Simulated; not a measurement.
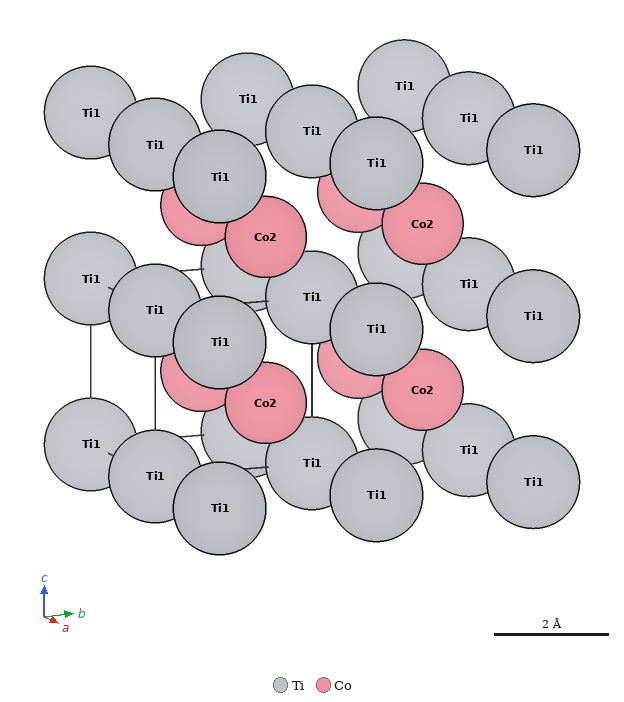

Figure 1. The structure as given in the input (spheres-only view of the cell of the calculation, repeated 2 × 2 × 2, seen slightly off an axis; atoms are numbered from 1 in the order of the input).

**Run report: TiCo, single-point calculation**

TiCo (Pm-3m, 2 atoms in the cell), computed with DFT, r2SCAN, plane waves, PAW, spin-polarised.

The structure derives from a Materials Project entry. Figures and captions count atoms from 1; the log counts them from 0 in places.

### Input file
```yaml
crystal:
  lattice:
    - [2.9885217811, 0.0, 0.0]
    - [0.0, 2.9885217811, 0.0]
    - [0.0, 0.0, 2.9885217811]
  atoms:
    - { symbol: Ti, position: [0.0, 0.0, 0.0], spin: 0.2 }
    - { symbol: Co, position: [0.5, 0.5, 0.5], spin: 0.2 }
basis:
  ecutwfc: 500
kpoints:
  mp_grid: { grid: [14, 14, 14] }
hamiltonian:
  xc: r2scan
scf:
  occupations: { method: gaussian, width: 0.1 }
output:
  forces: true
  eigenvalues: true
  stress: true
magnetization:
  spin_polarized: true
```

Launch command:
```bash
dft run input.yaml --threads 1 --pin off --max-ram 2560MiB --backend cpu --events-out ev --progress --plain --runs-dir out
```

### Output
```
Engine: dft, x86_64-unknown-linux-gnu
Pseudopotentials: kind: paw
Pseudopotential: Ti, paw, valence charge 12, recommended cutoff 500 eV (meta_gga), Ti.paw
Pseudopotential: Co, paw, valence charge 17, recommended cutoff 500 eV (meta_gga), Co.paw
Functional definition: r2SCAN
  parameter k0 = 0.174
  parameter k1 = 0.065
  parameter a1 = 4.9479
  exchange = r2scan_x(k0 = k0, k1 = k1, a1 = a1)
  correlation = r2scan_c
Crystal: 2 atoms, lattice volume = 26.691 Å³
Basis set: ecut = 500 eV, 691 PW (Γ), exchange–correlation on 96×96×96 points (64 copies of the dense FFT grid, shifted against one another)
Bands: 19, of which v1, the nominal top of the filled ones, is band 15 counted from 1 (14 counted from 0)
Symmetry: 48 space group operations
Space group: Pm-3m (ITA 221), of the structure as read, at distance tolerance 3.0e-5 Å
Magnetic group: BNS 221.92 (UNI 1594), of the structure as read, at distance tolerance 3.0e-5 Å
k-points: 120 of 2744
Non-local potential: Ti, projectors of the file, l = 0: 3, l = 1: 2, l = 2: 3, l = 3: 1
Non-local potential: Co, projectors of the file, l = 0: 3, l = 1: 2, l = 2: 3, l = 3: 1
PAW form: soft (Blöchl's): semilocal exchange-correlation on the pseudo side does not see the compensation charge
PAW frozen core: Ti, regenerated for the run's functional (the file was generated under x = pbe(κ = 0.804, μ = 0.2195149727645171), c = pbe(β = 0.06672455060314922))
PAW frozen core: Co, regenerated for the run's functional (the file was generated under x = pbe(κ = 0.804, μ = 0.2195149727645171), c = pbe(β = 0.06672455060314922))
PAW one-centre angular grid: Ti, 590 points (default); XC on 160 Gauss nodes
PAW one-centre angular grid: Co, 590 points (default); XC on 160 Gauss nodes
Initial density: superposition of atomic densities (chi_scale 0.1, normalization cell)
Starting moments: Σ|m| = 0.4 μB on 2 of 2 sites
Initial wavefunctions: pseudopotential atomic-orbital guess
Functional: x = r2scan, c = r2scan; τ floored in thin density (d = 2e-4 eV/Å³)
SCF iter   1: F=—  HF=-7636.011374 eV  |F-HF|=—  |Δ(HF+E_count)|=         —  Δρ=4.67e-2 (↑4.12e-2 ↓4.67e-2)  dr2=1.74e0  dr2_τ=1.29e-2  dr2_m=3.87e-2  M=0.389 μB ∫|m|=0.390 μB  β_m=1.00  ethr=3.10e-3  ⟨swp⟩=3.4  Hψ=17486  notcnv=0
Mixer restart at iter 1: flushing history
preconditioner: auto → none  [metal: Δε(μ)=0.006 eV  Ē_g=4.774 eV  σ=0.100 eV  W_gap=0.03  n_scr=6 (ndim 8)  ℏωp=25.9 eV  f_vac=0.000  D(μ)=2.26/eV (n_scr^D=26)  sad-step TF]
SCF iter   2: F=—  HF=-7635.755109 eV  |F-HF|=—  |Δ(HF+E_count)|=   2.56e-1  Δρ=3.00e-2 (↑3.00e-2 ↓2.80e-2)  dr2=1.09e0  dr2_τ=4.33e-3  dr2_m=1.63e-2  M=0.459 μB ∫|m|=0.466 μB  β_m=1.00  ethr=3.10e-3  ⟨swp⟩=2.0  Hψ=7384  notcnv=0  defer=66  κ⁻¹=1.0e0(r=1)
SCF iter   3: F=—  HF=-7636.062274 eV  |F-HF|=—  |Δ(HF+E_count)|=   3.07e-1  Δρ=2.39e-2 (↑8.92e-3 ↓2.39e-2)  dr2=1.21e-1  dr2_τ=3.47e-3  dr2_m=2.34e-2  M=0.577 μB ∫|m|=0.591 μB  β_m=0.98  ethr=3.10e-3  ⟨swp⟩=2.8  Hψ=7760  notcnv=0  defer=66  κ⁻¹=4.7e-1(r=2)
SCF iter   4: F=—  HF=-7637.003379 eV  |F-HF|=—  |Δ(HF+E_count)|=         —  Δρ=8.69e-2 (↑7.52e-2 ↓8.69e-2)  dr2=4.35e-2  dr2_τ=1.89e-2  dr2_m=1.58e0  M=0.951 μB ∫|m|=1.611 μB  β_m=1.00  ethr=4.17e-4  ⟨swp⟩=2.6  Hψ=9027  notcnv=0  defer=52
Mixer restart at iter 4: flushing history
SCF iter   5: F=—  HF=-7636.799625 eV  |F-HF|=—  |Δ(HF+E_count)|=   2.04e-1  Δρ=3.91e-2 (↑3.91e-2 ↓1.94e-2)  dr2=6.03e-1  dr2_τ=2.06e-3  dr2_m=2.46e-2  M=0.927 μB ∫|m|=1.731 μB  β_m=1.00  ethr=1.72e-4  ⟨swp⟩=2.5  Hψ=10083  notcnv=0  defer=52
SCF iter   6: F=—  HF=-7636.774496 eV  |F-HF|=—  |Δ(HF+E_count)|=   2.51e-2  Δρ=1.95e-2 (↑1.28e-2 ↓1.95e-2)  dr2=2.09e-1  dr2_τ=1.28e-3  dr2_m=3.14e-3  M=0.904 μB ∫|m|=1.830 μB  β_m=1.00  ethr=1.72e-4  ⟨swp⟩=2.5  Hψ=11090  notcnv=0  defer=97  κ⁻¹=1.0e0(r=1)
SCF iter   7: F=—  HF=-7636.757642 eV  |F-HF|=—  |Δ(HF+E_count)|=   1.69e-2  Δρ=4.27e-3 (↑4.27e-3 ↓2.10e-3)  dr2=2.33e-3  dr2_τ=7.42e-5  dr2_m=2.04e-3  M=0.902 μB ∫|m|=1.852 μB  β_m=1.00  ethr=1.72e-4  ⟨swp⟩=2.1  Hψ=9054  notcnv=0  defer=108  κ⁻¹=3.2e-3(r=2)
SCF iter   8: F=—  HF=-7636.761121 eV  |F-HF|=—  |Δ(HF+E_count)|=   3.48e-3  Δρ=1.41e-3 (↑1.41e-3 ↓6.04e-4)  dr2=4.47e-4  dr2_τ=6.01e-6  dr2_m=1.21e-4  M=0.893 μB ∫|m|=1.904 μB  β_m=1.00  ethr=8.04e-6  ⟨swp⟩=2.1  Hψ=7001  notcnv=0  defer=108  κ⁻¹=1.8e-4(r=3)
SCF iter   9: F=—  HF=-7636.762641 eV  |F-HF|=—  |Δ(HF+E_count)|=   1.52e-3  Δρ=5.49e-4 (↑5.49e-4 ↓3.37e-4)  dr2=6.12e-5  dr2_τ=1.59e-6  dr2_m=2.25e-5  M=0.891 μB ∫|m|=1.925 μB  β_m=1.00  ethr=1.54e-6  ⟨swp⟩=2.2  Hψ=7739  notcnv=0  defer=108  κ⁻¹=1.3e-5(r=4)
SCF iter  10: F=—  HF=-7636.763452 eV  |F-HF|=—  |Δ(HF+E_count)|=   8.11e-4  Δρ=1.37e-4 (↑7.37e-5 ↓1.37e-4)  dr2=2.23e-6  dr2_τ=2.24e-7  dr2_m=1.53e-6  M=0.890 μB ∫|m|=1.940 μB  β_m=1.00  ethr=2.11e-7  ⟨swp⟩=2.0  Hψ=8132  notcnv=0  defer=108  κ⁻¹=7.4e-7(r=5)
SCF iter  11: F=—  HF=-7636.763602 eV  |F-HF|=—  |Δ(HF+E_count)|=   1.50e-4  Δρ=1.12e-4 (↑6.76e-5 ↓1.12e-4)  dr2=7.52e-7  dr2_τ=1.78e-8  dr2_m=1.70e-6  M=0.892 μB ∫|m|=1.940 μB  β_m=1.00  ethr=7.67e-9  ⟨swp⟩=2.7  Hψ=8469  notcnv=0  defer=108  κ⁻¹=1.7e-7(r=6)
SCF iter  12: F=—  HF=-7636.763617 eV  |F-HF|=—  |Δ(HF+E_count)|=   1.51e-5  Δρ=9.51e-5 (↑4.93e-5 ↓9.51e-5)  dr2=7.27e-7  dr2_τ=1.07e-8  dr2_m=1.10e-6  M=0.892 μB ∫|m|=1.941 μB  β_m=1.00  ethr=2.59e-9  ⟨swp⟩=2.0  Hψ=8065  notcnv=0  defer=108  κ⁻¹=2.5e-8(r=7)
SCF iter  13: F=—  HF=-7636.763638 eV  |F-HF|=—  |Δ(HF+E_count)|=   2.07e-5  Δρ=3.65e-5 (↑2.35e-5 ↓3.65e-5)  dr2=1.10e-7  dr2_τ=2.73e-9  dr2_m=1.97e-7  M=0.892 μB ∫|m|=1.943 μB  β_m=1.00  ethr=2.51e-9  ⟨swp⟩=2.3  Hψ=8173  notcnv=0  defer=108  κ⁻¹=1.8e-9(r=8)
SCF iter  14: F=—  HF=-7636.763640 eV  |F-HF|=—  |Δ(HF+E_count)|=   2.04e-6  Δρ=6.36e-6 (↑4.63e-6 ↓6.36e-6)  dr2=2.01e-8  dr2_τ=3.43e-10  dr2_m=1.83e-9  M=0.892 μB ∫|m|=1.945 μB  β_m=1.00  ethr=3.79e-10  ⟨swp⟩=2.4  Hψ=8265  notcnv=0  defer=108  κ⁻¹=5.5e-9(r=8)
SCF iter  15: F=—  HF=-7636.763640 eV  |F-HF|=—  |Δ(HF+E_count)|=   2.80e-7  Δρ=3.13e-6 (↑2.39e-6 ↓3.13e-6)  dr2=2.96e-9  dr2_τ=5.71e-11  dr2_m=4.31e-10  M=0.892 μB ∫|m|=1.945 μB  β_m=1.00  ethr=6.92e-11  ⟨swp⟩=2.1  Hψ=8107  notcnv=0  defer=108  κ⁻¹=1.1e-7(r=8)
SCF iter  16: F=-7636.763640 eV  HF=-7636.763640 eV  |F-HF|=5.57e-9  |Δ(HF+E_count)|=   1.52e-8  Δρ=4.92e-6 (↑2.65e-6 ↓4.92e-6)  dr2=1.46e-8  dr2_τ=6.47e-11  dr2_m=4.21e-10  M=0.892 μB ∫|m|=1.945 μB  ethr=1.02e-11  ⟨swp⟩=3.6  Hψ=16108  notcnv=0
SCF 1 converged in 16 iterations: F = -7636.763640 eV  dr2 = 1.46e-8
  greatest PAW one-centre occupation: 1.003 electrons in one spin orbital (limit 2), on the Co atom at site 1 (counted from 0), in its partial waves of l = 1
```

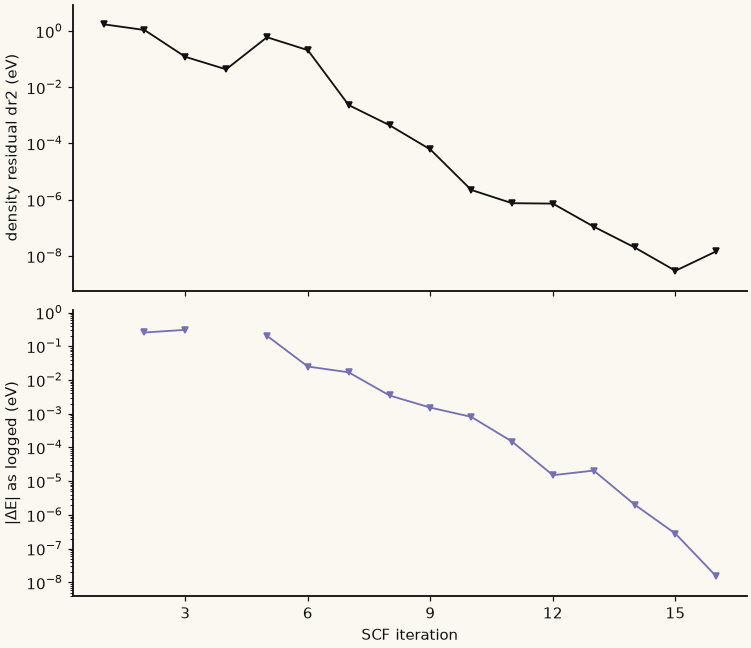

Figure 2. Convergence of the self-consistent field: density residual dr2 and size of the energy change against the SCF iteration. The residual falls unevenly and jumps up by a factor of two or more 2 times on the way down.

```
this state was not tested for a lower state beside it, because the mixer in use, unlike msr1, does not test its closes by its own steps (another_mixer; see scf.mixing.algorithm and scf.lower_state_search)
SCF converged after 16 iterations
Magnetization: 0.8919 μB (14.9459 up, 14.0541 down)
Absolute magnetization: 1.9450 μB (∫|ρ↑−ρ↓|, with the PAW one-centre terms)
Spin contamination: 0.3144 ħ² per cell (⟨S²⟩ above its minimum at these occupations)
Per-site moments (μB) at R_I (Å): [(-0.2723988331643684, 1.0676060101557336), (1.4120972398461855, 1.0676060101557336)]
Free energy (F): -7636.763640 eV
Harris-Foulkes:  -7636.763640 eV  (|F-HF|=5.57e-9)
Internal energy: -7636.759603 eV  (E = F + TS)
E sigma→0 (E₀):  -7636.761622 eV
Entropy (-TS):   -0.004036 eV (-2.018 meV/atom)
Fermi energy:    16.541583 eV
--- Per-component energies (eV) ---
  E_band       = -444.581613
  E_kinetic    = 729.218346
  E_local      = -3885.692310  (includes V_loc(G=0)·N_el)
  E_nonlocal   = 460.908534
  E_hartree    = 1639.489053
  E_xc         = -251.774036
  E_vxc        = -364.629138  (∫ρ·V_xc dr)
  E_paw        = -2580.337124  (= ΣΔE_a)
  E_vpaw       = -687.409583  (= ΣTr[D̂ρ^β])
  E_aug_tail   = 0.000127  (compensation charges beyond the density's cutoff)
  E_vtau       = 24.037897  (kinetic-family band-sum trace: ∫τ·v_τ [+ j·A + Jᵃ·Aᵃ] dr)
  E_ewald      = -3748.023530
  E_core_change = -0.548663  (= ΣΔE_core)
  E_smearing   = -0.004036  (= −TS)
  E_closure    = -0.000000  (closes the sum)
  Σ components = -7636.763640   (vs F -7636.763640, Δ=0.00e0)
--- Forces (eV/Å), atoms counted from 1 ---
  atom   1  Ti    -0.00000000     0.00000000     0.00000000
  atom   2  Co     0.00000000    -0.00000000     0.00000000
  max |Σ_I F_I| component: 1.80e-28 eV/Å
--- Stress (GPa, compression-positive) ---
        0.024060      -0.000000       0.000000
       -0.000000       0.024060      -0.000000
        0.000000      -0.000000       0.024060
  P = ⅓ Tr σ = 0.0241 GPa (0.241 kbar)
--- Band table (eV; the first three rows and the last of 240) ---
  k-point 0 ↑: bands = ["-83.3879", "-45.1871", "-45.1871", "-45.1871", "-42.7856", "-17.8262", "-17.8262", "-17.8262", "8.5604", "11.8121", "11.8121", "14.1876", "14.1876", "14.1876", "17.1102", "17.1102", "19.4525", "19.4525", "19.4525"]
  k-point 1 ↑: bands = ["-83.3878", "-45.1886", "-45.1870", "-45.1870", "-42.7836", "-17.8414", "-17.8251", "-17.8251", "8.6651", "11.8460", "11.8549", "14.1785", "14.1785", "14.2016", "17.0756", "17.1238", "19.3105", "19.3105", "19.4349"]
  k-point 2 ↑: bands = ["-83.3876", "-45.1928", "-45.1867", "-45.1867", "-42.7780", "-17.8837", "-17.8220", "-17.8220", "8.9738", "11.9441", "11.9753", "14.1538", "14.1538", "14.2413", "16.9751", "17.1429", "18.9509", "18.9509", "19.3851"]
  k-point 119 ↓: bands = ["-81.0751", "-43.0059", "-42.9565", "-42.9565", "-42.9565", "-18.3725", "-18.3725", "-18.3725", "13.9963", "13.9963", "13.9963", "14.1891", "14.1891", "14.1891", "17.6736", "17.6736", "19.7864", "19.7864", "24.2102"]
```

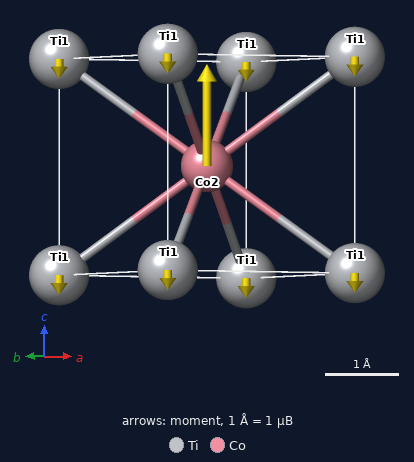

Figure 3. Magnetic moments of the sites as yellow arrows (ball-and-stick view of the cell of the calculation, seen at an oblique angle; atoms are numbered from 1 in the order of the input); small moments hardly show. The run is collinear, so the axis drawn is arbitrary. Site moments: Co2 (1.41 μB); Ti1 (−0.27 μB). They are counted near the atoms and needn't add up to the moment of the cell.

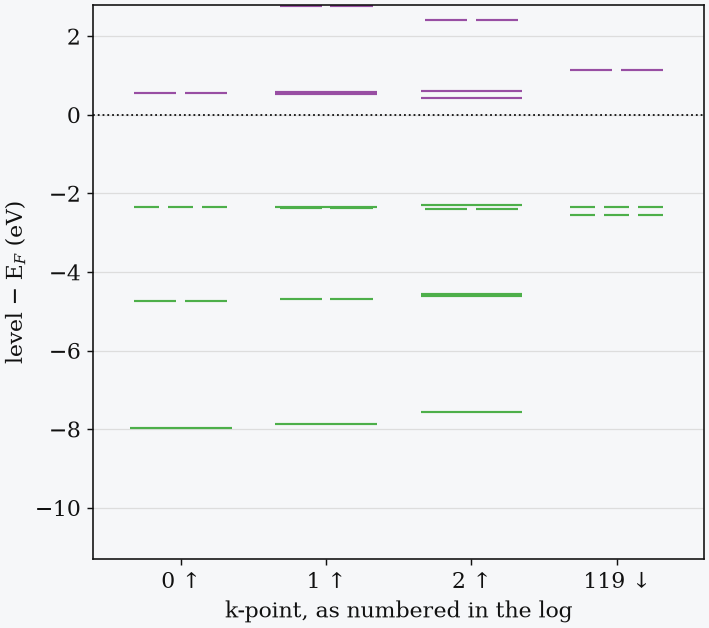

Figure 4. Kohn–Sham levels near the Fermi level (dotted) at the few k-points that the log prints; levels within 0.02 eV of each other stand side by side. The system is metallic on the full mesh.

### Key numbers

```tsv
quantity	value
outcome	converged
space group (tolerance 0.01 Å)	Pm-3m (221)
electrons treated	29
free energy	−7636.7636 eV
Fermi energy	16.542 eV
gap on the k-point mesh	none (metallic)
net moment of the cell	0.89 μB
integrated absolute moment	1.95 μB
pressure	0.02 GPa
largest force (length of the vector)	under 0.001 eV/Å
hardware	1 thread of Intel Xeon (Granite Rapids), 32 GiB of memory available, shared host
wall time	15 s
peak memory	0.54 GiB
```

### Remarks

The program warns: the state was not tested for a lower one.
